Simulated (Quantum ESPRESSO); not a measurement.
# MgO (Periclase): third-order response

Which lines does MgO (Periclase) show in Raman and infrared spectra?

Main program and level: Quantum ESPRESSO 8.0 development, patched; DFT LDA, scalar-relativistic, plane waves, PseudoDojo norm-conserving pseudopotentials.

Experimental background.

For MgO, rocksalt (polycrystalline end member, 300 K), “Disentangling orbital and spin exchange interactions for Co2+ on a rocksalt lattice” (2018, arxiv:1807.05012) gives, by powder X-ray diffraction: lattice constant a (cubic cell parameter) 4.2118 ± 0.0001 Å [room-temperature value].

“Infrared Optical Properties of Ferropericlase (Mg1-xFexO): Experiment and Theory” (2007, arxiv:0704.2267) reports for MgO, rocksalt, by infrared reflectance, oscillator fit (wedged single crystal slab, 295 K): ε∞ (high-frequency dielectric constant) 2.95 ± 0.1; infrared mode (TO phonon at Gamma (T1u)) 396.5 cm⁻¹.

Most raw output is cut from this account.

The database entry behind the starting cell differs from later determinations by our own check (about 0.1 % long), so it need not match the best structure at ambient conditions.

## 1. Set-up

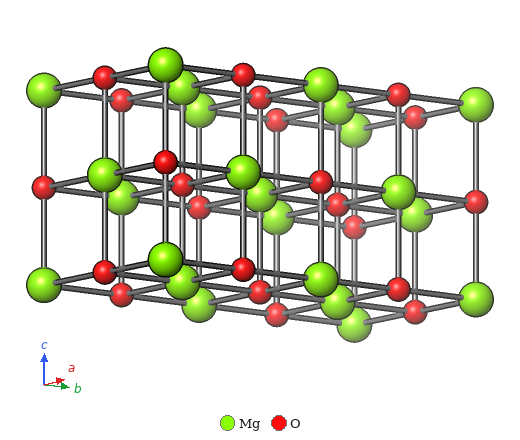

The starting structure, seen from a free direction (magnesium green, oxygen red). 1×2×1 cells are drawn. This picture shows the conventional cell, with its axes. Some periodic images of atoms are drawn too.

## 2. A first look

Before anything dear is run, a loose run with smearing shows whether this is a metal and how far the cell is from rest.

File probe.in:

```
&control
   calculation = 'scf'
   prefix = 'x'
   outdir = './tmp'
   pseudo_dir = './pseudo'
   tprnfor = .true.
   tstress = .true.
   verbosity = 'high'
/
&system
   ibrav = 0
   nat = 2
   ntyp = 2
   ecutwfc = 84.0
   occupations = 'smearing'
   smearing = 'gaussian'
   degauss = 0.01
/
&electrons
   conv_thr = 1.0d-07
   mixing_beta = 0.7
   electron_maxstep = 100
/
ATOMIC_SPECIES
 Mg     24.3050  Mg.upf
 O      15.9990  O.upf
CELL_PARAMETERS angstrom
    -2.108500000    0.000000000    2.108500000
     0.000000000    2.108500000    2.108500000
    -2.108500000    2.108500000    0.000000000
ATOMIC_POSITIONS crystal
 Mg     0.000000000   0.000000000   0.000000000
 O      0.500000000   0.500000000   0.500000000
K_POINTS automatic
 8 8 8 0 0 0
```

Run with:

```sh
$ OMP_NUM_THREADS=1 mpirun -n 4 pw.x -nk 4 -in probe.in > probe.out
```

Elapsed: 3.5 s, on 4 MPI ranks of Intel Xeon at 2.70GHz, shared host; 12 s of CPU time.

This step gave:

```
volume per atom   : 9.374 Å³
pressure          : -6.528 GPa
gap on the k-mesh : 4.655 eV
```

A gap of 4.7 eV opens on this mesh, so the crystal is taken as an insulator; the start stands at -6.5 GPa.

## 3. Relaxing the cell and atoms

The relaxation runs at a cutoff a fifth above that of the response, since stress converges more slowly with the basis than frequencies do. Forces and stress are brought to rest with tight thresholds.

File relax.in:

```
&control
   calculation = 'vc-relax'
   prefix = 'x'
   outdir = './tmp'
   pseudo_dir = './pseudo'
   tprnfor = .true.
   tstress = .true.
   forc_conv_thr = 2.0d-05
   etot_conv_thr = 1.0d-07
   nstep = 40
/
&system
   ibrav = 0
   nat = 2
   ntyp = 2
   ecutwfc = 101
   occupations = 'fixed'
   nbnd = 10
/
&electrons
   conv_thr = 1.0d-11
   mixing_beta = 0.7
   electron_maxstep = 100
/
&ions
/
&cell
   press_conv_thr = 0.2
/
ATOMIC_SPECIES
 Mg     24.3050  Mg.upf
 O      15.9990  O.upf
CELL_PARAMETERS angstrom
    -2.108500000    0.000000000    2.108500000
     0.000000000    2.108500000    2.108500000
    -2.108500000    2.108500000    0.000000000
ATOMIC_POSITIONS crystal
 Mg     0.000000000   0.000000000   0.000000000
 O      0.500000000   0.500000000   0.500000000
K_POINTS automatic
 10 10 10 0 0 0
```

Run with:

```sh
$ OMP_NUM_THREADS=1 mpirun -n 4 pw.x -nk 4 -in relax.in > relax.out
```

The job ended after 21 s (4 MPI ranks; 84 s of CPU time).

Relaxation path:

```csv
step,energy less that of the first step (eV),largest force (eV/Å),pressure (GPa),volume (Å³)
1,0.0000,0.0000,-6.43,18.75
2,-0.0149,0.0000,-1.29,18.14
3,-0.0155,0.0000,0.09,17.99
4,-0.0155,0.0000,0.00,18.00
5,-0.0155,0.0000,0.00,18.00
6,-0.0155,0.0000,0.00,18.00
```

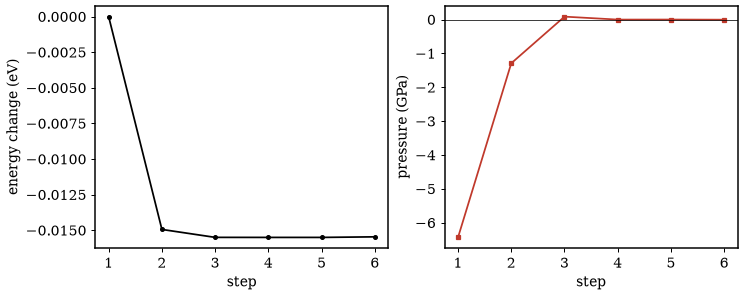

Energy and pressure along the relaxation.

```csv
"conventional cell, symmetrised",before,after,change
a (Å),4.217,4.160,-1.3 %
b (Å),4.217,4.160,-1.3 %
c (Å),4.217,4.160,-1.3 %
volume (Å³/atom),9.37,9.00,-4.0 %
```

Final coordinates:

```
Mg O
1.0
    -2.08016    0.00000    2.08016
     0.00000    2.08016    2.08016
    -2.08016    2.08016    0.00000
Mg O
1 1
Direct
  0.00000 0.00000 0.00000
  0.50000 0.50000 0.50000
```

The last row of the table of steps is pw.x's closing run on a basis chosen anew for the final cell, so its energy can jump.

This step gave:

* volume per atom: 9.001 Å³
* pressure: -0.004 GPa
* gap on the k-mesh: 5.062 eV

The volume changes by -4.0 % from the cell with which this run began.

## 4. Self-consistent run for the response

Perturbation theory inherits every error of the wavefunctions, so the threshold is set near the limit of the arithmetic. With a gap, occupations are fixed, which also allows the response to an electric field.

File scf.in:

```
&control
   calculation = 'scf'
   prefix = 'x'
   outdir = './tmp'
   pseudo_dir = './pseudo'
   tprnfor = .true.
   tstress = .true.
/
&system
   ibrav = 0
   nat = 2
   ntyp = 2
   ecutwfc = 84.0
   occupations = 'fixed'
   nbnd = 10
/
&electrons
   conv_thr = 1.0d-12
   mixing_beta = 0.7
   electron_maxstep = 100
/
ATOMIC_SPECIES
 Mg     24.3050  Mg.upf
 O      15.9990  O.upf
CELL_PARAMETERS angstrom
    -2.080162565    0.000000000    2.080162565
     0.000000000    2.080162565    2.080162565
    -2.080162565    2.080162565    0.000000000
ATOMIC_POSITIONS crystal
 Mg     0.000000000   0.000000000   0.000000000
 O      0.500000000   0.500000000   0.500000000
K_POINTS automatic
 12 12 12 0 0 0
```

Run with:

```sh
$ OMP_NUM_THREADS=1 mpirun -n 4 pw.x -nk 4 -in scf.in > scf.out
```

It took 8.5 s on 4 MPI ranks.

This step gave:

* pressure: -0.064 GPa

The cell stands at -0.064 GPa, close enough for phonons.

## 5. Linear response at Γ

At q = 0 one unit cell holds all displacements; symmetry groups them into irreducible representations that are solved one by one. The response to a field gives ε∞ and the Born charges, which polar modes need. Third-order response adds the Raman tensors.

File ph.in:

```
phonons
&inputph
   prefix = 'x'
   outdir = './tmp'
   fildyn = 'g.dyn'
   tr2_ph = 1.0d-18
   epsil = .true.
   lraman = .true.
   elop = .true.
/
0.000000000000 0.000000000000 0.000000000000
```

Run with:

```sh
$ OMP_NUM_THREADS=1 mpirun -n 4 ph.x -nk 4 -in ph.in > ph.out
```

The job ended after 4.6 min (4 MPI ranks).

This step gave:

```
miss of the charge sum rule                                       : 1.00e-5 e
largest acoustic frequency at the zone centre before the sum rule : 3.03 cm⁻¹
highest optical zone-centre mode (no LO-TO term)                  : 409.2 cm⁻¹
lowest optical zone-centre mode                                   : 409.2 cm⁻¹
mean high-frequency dielectric constant                           : 3.172
largest Born charge in size (third of the trace)                  : 1.972 e
```

Born charge (rows field, columns displacement), before the sum rule (e), principal values of the symmetric part by kind of site:

```csv
atom,atoms with these values,low,middle,high,mean
Mg1,1,1.97,1.97,1.97,1.97
O2,1,-1.97,-1.97,-1.97,-1.97
```

In full for O2:

```
-1.97  0.00  0.00
 0.00 -1.97  0.00
 0.00  0.00 -1.97
```

High-frequency dielectric tensor:

```
3.17 0.00 0.00
0.00 3.17 0.00
0.00 0.00 3.17
```

The acoustic modes at Γ come out as far as 3.0 cm⁻¹ from zero, where they should vanish, a small numerical error; the Born charges miss their sum rule by 1.0e-5 e, which is good.

## 6. Zone-centre analysis

A rigid shift of the crystal must cost nothing, but grids and finite bases break this; the acoustic sum rule is imposed before the matrix is diagonalised again. With Born charges the intensities follow, and the static dielectric tensor.

File dynmat.in:

```
&input
   fildyn = 'g.dyn'
   asr = 'simple'
   fileig = 'dynmat.eig'
   lperm = .true.
/
```

Run with:

```sh
$ dynmat.x -in dynmat.in > dynmat.out
```

Elapsed: 0.67 s, on 1 thread.

Read from the output:

| Quantity | Value |
| --- | --- |
| mean static dielectric constant | 9.752 |

Unit eigenvectors of the mass-weighted matrix after the sum rule; no LO-TO term. The modes at Γ (shares of kinetic energy by element, %):

```csv
mode,frequency (cm⁻¹),symmetry,Mg %,O %
1,0.0,acoustic,60,40
2,0.0,acoustic,60,40
3,0.0,acoustic,60,40
4,409.2,T1u,40,60
5,409.2,T1u,40,60
6,409.2,T1u,40,60
```

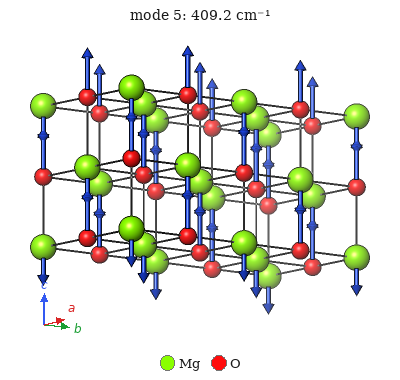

Displacement patterns of mode 5 at Γ; arrows are exaggerated. 1×2×1 conventional cells are drawn. Some periodic images of atoms are drawn too.

Degenerate modes summed, no LO-TO term. Lines of the infrared spectrum (strongest = 100):

```csv
position (cm⁻¹),lines merged,label,"IR intensity, relative"
409,3,T1u,100
```

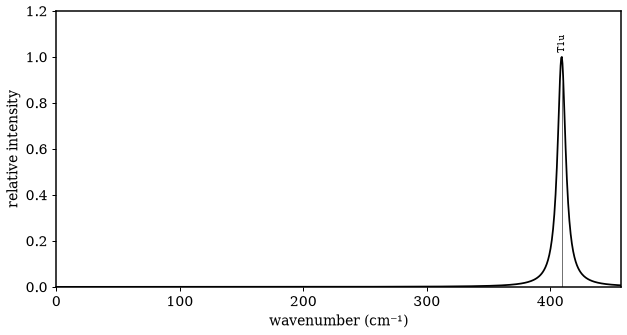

The infrared spectrum, broadened with Lorentzians of width 8 cm⁻¹; bars mark the lines.

Static dielectric tensor (ions relaxed, fixed cell):

```
9.75 0.00 0.00
0.00 9.75 0.00
0.00 0.00 9.75
```

The rule moves no optical mode by more than 0.1 cm⁻¹.

## 7. Sum rules set otherwise (asr crystal)

The rule can be imposed in more than one way; the choices should agree where the raw error is small.

File dynmat.in:

```
&input
   fildyn = 'g.dyn'
   asr = 'crystal'
   fileig = 'dynmat.eig'
   lperm = .true.
/
```

Run with:

```sh
$ dynmat.x -in dynmat.in > dynmat.out
```

Elapsed: 0.66 s, on 1 thread.

Read from the output:

```
mean static dielectric constant : 9.751
```

Zone-centre frequencies as printed; negative means imaginary. Modes:

```csv
mode,frequency (cm⁻¹)
1,0
2,0
3,0
4,409.2
5,409.2
6,409.2
```

Against the first rule no mode moves by more than 0.1 cm⁻¹.

## 8. Sum rules set otherwise (asr no)

Without the rule the raw error of the acoustic modes shows.

File dynmat.in:

```
&input
   fildyn = 'g.dyn'
   asr = 'no'
   fileig = 'dynmat.eig'
   lperm = .true.
/
```

Run with:

```sh
$ dynmat.x -in dynmat.in > dynmat.out
```

It took 0.68 s on 1 thread.

Zone-centre frequencies as printed; negative means imaginary. Modes:

```csv
mode,frequency (cm⁻¹)
1,3.03
2,3.03
3,3.03
4,409.2
5,409.2
6,409.2
```

Against the first rule no mode moves by more than 3.1 cm⁻¹.

## 9. The LO-TO splitting (1 0 0)

A longitudinal polar mode sets up a macroscopic field that stiffens it; the term hangs on the direction from which q goes to zero.

File dynmat.in:

```
&input
   fildyn = 'g.dyn'
   asr = 'simple'
   fileig = 'dynmat.eig'
   q(1) = 1.0
   q(2) = 0.0
   q(3) = 0.0
/
```

Run with:

```sh
$ dynmat.x -in dynmat.in > dynmat.out
```

Elapsed: 0.69 s, on 1 thread.

Read from the output:

- highest mode moved by the LO-TO term: 717.4 cm⁻¹

Zone-centre frequencies as printed; negative means imaginary. Modes:

```csv
mode,frequency (cm⁻¹)
1,0
2,0
3,0
4,409.2
5,409.2
6,717.4
```

The field moves one mode, from 409 to 717 cm⁻¹; the others stay.

## 10. What came out

| Quantity | Value |
| --- | --- |
| space group after relaxation | Fm-3m |
| volume per atom | 9.00 Å³ |
| gap on the k-mesh | 5.06 eV |
| highest optical zone-centre mode (no LO-TO term) | 409.2 cm⁻¹ |
| highest mode moved by the LO-TO term | 717.4 cm⁻¹ |
| mean high-frequency dielectric constant | 3.17 |
| largest Born charge in size (third of the trace) | 1.97 e |
| mean static dielectric constant | 9.75 |
| imaginary optical modes at the zone centre (no q mesh in this session) | none |

What this shows: No mode is Raman active in this structure; the strongest infrared line lies at 409 cm⁻¹. At the LDA level the optical modes of MgO (Periclase) at the zone centre (no LO-TO term) lie at 409 cm⁻¹. Along the directions run, the highest mode that the macroscopic field moves lies at 717 cm⁻¹. Lattice motion raises the mean dielectric constant from 3.172 to 9.752. The Born charge of Mg is 1.972 e against a formal charge of +2, close to the ionic value. The Lyddane-Sachs-Teller relation holds: (ωLO/ωTO)² is 3.07 and ε₀/ε∞ is 3.07. These are harmonic frequencies at zero temperature: anharmonic shifts and linewidths and thermal expansion are left out. The build is a development version in which the Raman tensors of release 7.5 are mended; dynmat.x leaves out the electro-optic term of LO lines.

Calculation against experiment:

| quantity | measured | LDA PseudoDojo norm-conserving, Quantum ESPRESSO |
| --- | --- | --- |
| lattice constant a (Å) | 4.2118 | 4.160 (-1.2 %) |
| ε∞ (mean of the tensor) | 2.95 | 3.17 (+7.5 %) |
| infrared mode, TO phonon at Gamma (T1u) (cm⁻¹) | 396.5 | 409 (+3.2 %) |

Measured values from arxiv:1807.05012 (2018) and arxiv:0704.2267 (2007).

**Verdict.** The lattice constant a is off by -1.2 %: fair agreement. The ε∞ is off by +7.5 %: fair agreement. The infrared mode is off by +3.2 %: fair agreement. The grades are ours: good and fair within 0.7 and 1.5 % for the lattice constant a, 7 and 18 % for the ε∞ and 3 and 7 % for the infrared mode. Zero-point motion and thermal expansion (measured at up to 300 K) are not in the computed lattice constants and infrared mode.

[Host names and launcher messages were left out of these logs when they were recorded.]

[Logs are printed without paths, hosts, clocks, repeated set-up lines and the standing remarks that a program may print on its own settings, such as how far it seeks lower states.]

[Hosts, paths, dates, database ids (printed as entryN), source tags and the programs' standing remarks are cut or masked in the printed files.]
